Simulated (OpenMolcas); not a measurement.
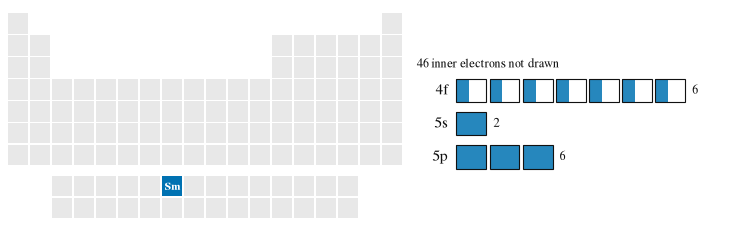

Left, the place of samarium in the periodic table; right, the outer shells of the leading configuration of the lowest level: a box for each of the 2l + 1 orbitals, shaded by the share of the shell that is filled, with the electron count at the right.

**Multiconfigurational calculation: Sm²⁺ (part 1 of 2)**

System: Sm²⁺, among 6 point charges of −1 e at 2.25 Å, octahedron (Oh), whose field is part of the energies.
Method: state-averaged CASSCF, active space 6 electrons in the shell 4f, basis ANO-RCC-VDZP, DKH2 scalar Hamiltonian, spin-orbit coupling by RASSI with atomic mean-field integrals (OpenMolcas).

**Input**
```
&GATEWAY
Coord
1

Sm 0.0 0.0 0.0
Basis=ANO-RCC-VDZP
Group=XYZ
NoMove
AngMom=0.0 0.0 0.0
AMFI
XField
3 Angstrom 0
2.250000 0.000000 0.000000 -1.000000
0.000000 2.250000 0.000000 -1.000000
0.000000 0.000000 2.250000 -1.000000
&SEWARD
&RASSCF
FileOrb=start.orb
Symmetry=1
Spin=7
nActEl=6 0 0
Inactive=15 12
Ras2=0 7
CIRoot=7 7 1
SDav=7
CIMx=300
Iter=120 100
PrWF=0.3
OrbListing=Nothing
MaxOrb=0
>>> COPY $Project.JobIph JOB001
&RASSCF
FileOrb=start.orb
Symmetry=1
Spin=5
nActEl=6 0 0
Inactive=15 12
Ras2=0 7
CIRoot=140 140 1
SDav=140
CIMx=300
Iter=120 100
PrWF=0.3
OrbListing=Nothing
MaxOrb=0
CIOnly
>>> COPY $Project.JobIph JOB002
&RASSCF
FileOrb=start.orb
Symmetry=1
Spin=3
nActEl=6 0 0
Inactive=15 12
Ras2=0 7
CIRoot=162 162 1
SDav=588
CIMx=300
Iter=120 100
PrWF=0.3
OrbListing=Nothing
MaxOrb=0
CIOnly
>>> COPY $Project.JobIph JOB003
&RASSCF
FileOrb=start.orb
Symmetry=1
Spin=1
nActEl=6 0 0
Inactive=15 12
Ras2=0 7
CIRoot=162 162 1
SDav=490
CIMx=300
Iter=120 100
PrWF=0.3
OrbListing=Nothing
MaxOrb=0
CIOnly
>>> COPY $Project.JobIph JOB004
&RASSI
NrOfJobIphs=3 7 86 75
1 2 3 4 5 6 7
1 2 3 4 5 6 7 8 9 10 11 12 13 14 15 16 17 18 19 20 21 22 23 24 25 26 27
28 29 30 31 32 33 34 35 36 37 38 39 40 41 42 43 44 45 46 47 48 49 50 51
52 53 54 55 56 57 58 59 60 61 62 63 64 65 66 67 68 69 70 71 72 73 74 75
76 77 78 79 80 81 82 83 84 85 86
1 2 3 4 5 6 7 8 9 10 11 12 13 14 15 16 17 18 19 20 21 22 23 24 25 26 27
28 29 30 31 32 33 34 35 36 37 38 39 40 41 42 43 44 45 46 47 48 49 50 51
52 53 54 55 56 57 58 59 60 61 62 63 64 65 66 67 68 69 70 71 72 73 74 75
IphNames
JOB001
JOB002
JOB003
EJob
SpinOrbit
DIPRint=1.0
SOCoupling=1000.0
Subsets=2
Property=9
'ANGMOM' 1 'ANGMOM' 2 'ANGMOM' 3 'MLTPL  1' 1 'MLTPL  1' 2 'MLTPL  1' 3
'AMFI' 1 'AMFI' 2 'AMFI' 3
SOProperty=3
'ANGMOM' 1 'ANGMOM' 2 'ANGMOM' 3
```

The file start.orb holds starting orbitals from an earlier step. A driver script formed the levels outside the program, from RASSI's spin-orbit matrix and the active-space energies, averaged over the components of each term or state.

**The program's output (extracts)**
```
--- SEWARD ---
Basis set label: SM.ANO-RCC...7S6P4D2F1G.

      Electronic valence basis set:
      ------------------
      Associated Effective Charge  62.000000 au
      Associated Actual Charge     62.000000 au
      Nuclear Model: Point charge

      Shell  nPrim  nBasis  Cartesian Spherical Contaminant
         s      25       7        X
         p      22       6        X
         d      15       4                 X
         f      11       2                 X
         g       4       1                 X
                  Relativistic Douglas-Kroll-Hess integrals:
                    - DKH order of Hamiltonian: 2
                    - DKH order of Properties : 0
                  Atomic mean-field integrals
--- RASSCF ---
Wave function specifications:
      -----------------------------

      Number of closed shell electrons          54
      Number of electrons in active shells       6
      Max number of holes in RAS1 space          0
      Max nr of electrons in RAS3 space          0
      Number of inactive orbitals               27
      Number of active orbitals                  7
      Number of secondary orbitals              34
      Spin quantum number                      3.0
      State symmetry                             1
Orbital specifications:
      -----------------------

      Symmetry species                           1   2
                                                ag  au
      Frozen orbitals                            0   0
      Inactive orbitals                         15  12
      Active orbitals                            0   7
      RAS1 orbitals                              0   0
      RAS2 orbitals                              0   7
      RAS3 orbitals                              0   0
      Secondary orbitals                        21  13
      Deleted orbitals                           0   0
      Number of basis functions                 36  32
      Number of CSFs                             7
      Number of root(s) required                 7
      Iter CI   SX   CI       RASSCF       Energy    max ROT     max BLB   max BLB  Level Ln srch  Step   QN
          iter iter root      energy       change     param      element    value   shift minimum  type update
 Nr of preliminary CI iterations:   1
      Total energies have been shifted. Add               -10000.00 au
        1   1    8    0  -420.69592068    0.00E+00   2.74E-02   10  23 1  5.49E-02*  0.61   0.00    SX    NO
        2   1    8    0  -420.70138749   -5.47E-03* -1.47E-02    9  25 2  3.74E-02*  0.51   0.00    SX    NO
        3   1    8    0  -420.70298259   -1.60E-03* -1.02E-02   10  23 1  2.26E-02*  0.57   0.00    SX    NO
        4   1    8    0  -420.70366067   -6.78E-04* -6.17E-03   10  23 1 -1.51E-02*  0.53   0.00    SX    NO
        5   1    8    0  -420.70391883   -2.58E-04* -2.48E-03   11  24 1  9.73E-03*  0.56   0.60    QN   YES
        6   1    7    0  -420.70411482   -1.96E-04* -3.02E-04   12  29 2  3.25E-04*  0.55   1.03    QN   YES
        7   1    6    0  -420.70411558   -7.63E-07* -1.54E-04   12  22 2  1.77E-04*  0.55   1.51    LS   YES
        8   1    6    0  -420.70411568   -9.84E-08* -5.02E-05   12  25 1 -1.28E-04*  0.55   1.00    QN   YES
        9   1    5    0  -420.70411573   -5.37E-08* -8.22E-06   12  22 2  2.24E-05   0.55   1.19    QN   YES
       10   1    4    0  -420.70411573   -1.56E-09  -8.16E-07   12  29 2 -3.54E-06   0.55   1.03    QN   YES
      Convergence after 10 iterations
       11   1    4    0  -420.70411573   -2.91E-11  -8.16E-07   12  29 2 -1.04E-06   0.55   1.03    QN   YES
      Natural orbitals and occupation numbers for root  1
      sym 2:   1.000000   1.000000   1.000000   0.000000   1.000000   1.000000   1.000000
      Natural orbitals and occupation numbers for root  2
      sym 2:  -0.000000   1.000000   1.000000   1.000000   1.000000   1.000000   1.000000
      Natural orbitals and occupation numbers for root  3
      sym 2:   1.000000   1.000000   1.000000   1.000000  -0.000000   1.000000   1.000000
::    RASSCF root number  1 Total energy: -10420.70536272
::    RASSCF root number  2 Total energy: -10420.70536272
::    RASSCF root number  3 Total energy: -10420.70536272
::    RASSCF root number  4 Total energy: -10420.70357142
::    RASSCF root number  5 Total energy: -10420.70357142
::    RASSCF root number  6 Total energy: -10420.70357142
::    RASSCF root number  7 Total energy: -10420.70200770
--- RASSCF ---
Wave function specifications:
      -----------------------------

      Number of closed shell electrons          54
      Number of electrons in active shells       6
      Max number of holes in RAS1 space          0
      Max nr of electrons in RAS3 space          0
      Number of inactive orbitals               27
      Number of active orbitals                  7
      Number of secondary orbitals              34
      Spin quantum number                      2.0
      State symmetry                             1
Orbital specifications:
      -----------------------

      Symmetry species                           1   2
                                                ag  au
      Frozen orbitals                            0   0
      Inactive orbitals                         15  12
      Active orbitals                            0   7
      RAS1 orbitals                              0   0
      RAS2 orbitals                              0   7
      RAS3 orbitals                              0   0
      Secondary orbitals                        21  13
      Deleted orbitals                           0   0
      Number of basis functions                 36  32
      Number of CSFs                           140
      Number of root(s) required               140
      Iter CI   SX   CI       RASSCF       Energy    max ROT     max BLB   max BLB  Level Ln srch  Step   QN
          iter iter root      energy       change     param      element    value   shift minimum  type update
 Nr of preliminary CI iterations:   1
        1   1    0    0-10420.50399089    0.00E+00   0.00E+00   14  27 2 -1.80E-02*  0.00   0.00    SX    NO
      Natural orbitals and occupation numbers for root  1
      sym 2:   0.918918   0.898273   0.761929   0.760714   0.913197   0.908069   0.838899
      Natural orbitals and occupation numbers for root  2
      sym 2:   0.761901   0.913341   0.838902   0.760750   0.918924   0.898246   0.907936
      Natural orbitals and occupation numbers for root  3
      sym 2:   0.760763   0.899200   0.912079   0.916572   0.760733   0.910618   0.840035
::    RASSCF root number  1 Total energy: -10420.60581476
::    RASSCF root number  2 Total energy: -10420.60581476
::    RASSCF root number  3 Total energy: -10420.60581476
::    RASSCF root number  4 Total energy: -10420.60515850
::    RASSCF root number  5 Total energy: -10420.60515850
::    RASSCF root number  6 Total energy: -10420.59260925
::    RASSCF root number  7 Total energy: -10420.59260925
::    RASSCF root number  8 Total energy: -10420.59260925
::    RASSCF root number  9 Total energy: -10420.59242963
::    RASSCF root number 10 Total energy: -10420.59242963
::    RASSCF root number 11 Total energy: -10420.59190477
::    RASSCF root number 12 Total energy: -10420.59190477
::    RASSCF root number 13 Total energy: -10420.59190477
::    RASSCF root number 14 Total energy: -10420.59112000
::    RASSCF root number 15 Total energy: -10420.59112000
::    RASSCF root number 16 Total energy: -10420.59112000
::    RASSCF root number 17 Total energy: -10420.58951916
::    RASSCF root number 18 Total energy: -10420.58951916
::    RASSCF root number 19 Total energy: -10420.58943977
::    RASSCF root number 20 Total energy: -10420.58943977
::    RASSCF root number 21 Total energy: -10420.58943977
::    RASSCF root number 22 Total energy: -10420.58930914
::    RASSCF root number 23 Total energy: -10420.58663444
::    RASSCF root number 24 Total energy: -10420.58635260
::    RASSCF root number 25 Total energy: -10420.58635260
::    RASSCF root number 26 Total energy: -10420.58635260
::    RASSCF root number 27 Total energy: -10420.58611733
::    RASSCF root number 28 Total energy: -10420.58611733
::    RASSCF root number 29 Total energy: -10420.58504940
::    RASSCF root number 30 Total energy: -10420.58504940
--- RASSCF ---
Wave function specifications:
      -----------------------------

      Number of closed shell electrons          54
      Number of electrons in active shells       6
      Max number of holes in RAS1 space          0
      Max nr of electrons in RAS3 space          0
      Number of inactive orbitals               27
      Number of active orbitals                  7
      Number of secondary orbitals              34
      Spin quantum number                      1.0
      State symmetry                             1
Orbital specifications:
      -----------------------

      Symmetry species                           1   2
                                                ag  au
      Frozen orbitals                            0   0
      Inactive orbitals                         15  12
      Active orbitals                            0   7
      RAS1 orbitals                              0   0
      RAS2 orbitals                              0   7
      RAS3 orbitals                              0   0
      Secondary orbitals                        21  13
      Deleted orbitals                           0   0
      Number of basis functions                 36  32
      Number of CSFs                           588
      Number of root(s) required               162
      Iter CI   SX   CI       RASSCF       Energy    max ROT     max BLB   max BLB  Level Ln srch  Step   QN
          iter iter root      energy       change     param      element    value   shift minimum  type update
 Nr of preliminary CI iterations:   1
        1   1    0    0-10420.49775310    0.00E+00   0.00E+00   14  27 2 -2.03E-02*  0.00   0.00    SX    NO
      Natural orbitals and occupation numbers for root  1
      sym 2:   0.827176   0.854850   0.884305   0.834510   0.828339   0.883215   0.887605
      Natural orbitals and occupation numbers for root  2
      sym 2:   0.828370   0.827092   0.887714   0.854938   0.834481   0.883154   0.884251
      Natural orbitals and occupation numbers for root  3
      sym 2:   0.834429   0.855086   0.884222   0.828425   0.826952   0.887873   0.883014
::    RASSCF root number  1 Total energy: -10420.52214274
::    RASSCF root number  2 Total energy: -10420.52214274
::    RASSCF root number  3 Total energy: -10420.52214274
::    RASSCF root number  4 Total energy: -10420.51742103
::    RASSCF root number  5 Total energy: -10420.51742103
::    RASSCF root number  6 Total energy: -10420.51742103
::    RASSCF root number  7 Total energy: -10420.51738470
::    RASSCF root number  8 Total energy: -10420.51738470
::    RASSCF root number  9 Total energy: -10420.51738470
::    RASSCF root number 10 Total energy: -10420.51729934
::    RASSCF root number 11 Total energy: -10420.51718298
::    RASSCF root number 12 Total energy: -10420.51718298
::    RASSCF root number 13 Total energy: -10420.51718283
::    RASSCF root number 14 Total energy: -10420.51718283
::    RASSCF root number 15 Total energy: -10420.51718283
::    RASSCF root number 16 Total energy: -10420.51717911
::    RASSCF root number 17 Total energy: -10420.51717911
::    RASSCF root number 18 Total energy: -10420.51717911
::    RASSCF root number 19 Total energy: -10420.51673788
::    RASSCF root number 20 Total energy: -10420.51673788
::    RASSCF root number 21 Total energy: -10420.51673788
::    RASSCF root number 22 Total energy: -10420.51664066
::    RASSCF root number 23 Total energy: -10420.51664066
::    RASSCF root number 24 Total energy: -10420.51656807
::    RASSCF root number 25 Total energy: -10420.51656807
::    RASSCF root number 26 Total energy: -10420.51656807
::    RASSCF root number 27 Total energy: -10420.51392692
::    RASSCF root number 28 Total energy: -10420.51380527
::    RASSCF root number 29 Total energy: -10420.51380527
::    RASSCF root number 30 Total energy: -10420.51380527
--- RASSCF ---
Wave function specifications:
      -----------------------------

      Number of closed shell electrons          54
      Number of electrons in active shells       6
      Max number of holes in RAS1 space          0
      Max nr of electrons in RAS3 space          0
      Number of inactive orbitals               27
      Number of active orbitals                  7
      Number of secondary orbitals              34
      Spin quantum number                      0.0
      State symmetry                             1
Orbital specifications:
      -----------------------

      Symmetry species                           1   2
                                                ag  au
      Frozen orbitals                            0   0
      Inactive orbitals                         15  12
      Active orbitals                            0   7
      RAS1 orbitals                              0   0
      RAS2 orbitals                              0   7
      RAS3 orbitals                              0   0
      Secondary orbitals                        21  13
      Deleted orbitals                           0   0
      Number of basis functions                 36  32
      Number of CSFs                           490
      Number of root(s) required               162
      Iter CI   SX   CI       RASSCF       Energy    max ROT     max BLB   max BLB  Level Ln srch  Step   QN
          iter iter root      energy       change     param      element    value   shift minimum  type update
 Nr of preliminary CI iterations:   1
        1   1    0    0-10420.45061125    0.00E+00   0.00E+00   14  27 2 -2.45E-02*  0.00   0.00    SX    NO
      Natural orbitals and occupation numbers for root  1
      sym 2:   0.833824   0.848685   0.883281   0.833824   0.833824   0.883281   0.883281
      Natural orbitals and occupation numbers for root  2
      sym 2:   0.624388   0.942746   1.061357   0.624394   0.624402   1.061357   1.061357
      Natural orbitals and occupation numbers for root  3
      sym 2:   0.946278   0.966997   1.052890   0.001994   0.946439   1.032515   1.052887
::    RASSCF root number  1 Total energy: -10420.48440518
::    RASSCF root number  2 Total energy: -10420.48151091
::    RASSCF root number  3 Total energy: -10420.48150947
::    RASSCF root number  4 Total energy: -10420.48150947
::    RASSCF root number  5 Total energy: -10420.48150947
::    RASSCF root number  6 Total energy: -10420.48150876
::    RASSCF root number  7 Total energy: -10420.48150876
::    RASSCF root number  8 Total energy: -10420.48041099
::    RASSCF root number  9 Total energy: -10420.48041099
::    RASSCF root number 10 Total energy: -10420.48041099
::    RASSCF root number 11 Total energy: -10420.48036592
::    RASSCF root number 12 Total energy: -10420.48036592
::    RASSCF root number 13 Total energy: -10420.48036592
::    RASSCF root number 14 Total energy: -10420.47988730
::    RASSCF root number 15 Total energy: -10420.47978433
::    RASSCF root number 16 Total energy: -10420.47978433
::    RASSCF root number 17 Total energy: -10420.47978433
::    RASSCF root number 18 Total energy: -10420.47973762
::    RASSCF root number 19 Total energy: -10420.47973762
::    RASSCF root number 20 Total energy: -10420.47955445
::    RASSCF root number 21 Total energy: -10420.47955445
::    RASSCF root number 22 Total energy: -10420.47955445
::    RASSCF root number 23 Total energy: -10420.47954472
::    RASSCF root number 24 Total energy: -10420.47954472
::    RASSCF root number 25 Total energy: -10420.47954472
::    RASSCF root number 26 Total energy: -10420.47950660
::    RASSCF root number 27 Total energy: -10420.47575270
::    RASSCF root number 28 Total energy: -10420.47575270
::    RASSCF root number 29 Total energy: -10420.47575270
::    RASSCF root number 30 Total energy: -10420.47564861
```

(Continued in part 2.) Outcome of the run: converged.

Time and hardware: the OpenMolcas run behind this took 89 s of wall time on one thread (processor not recorded).
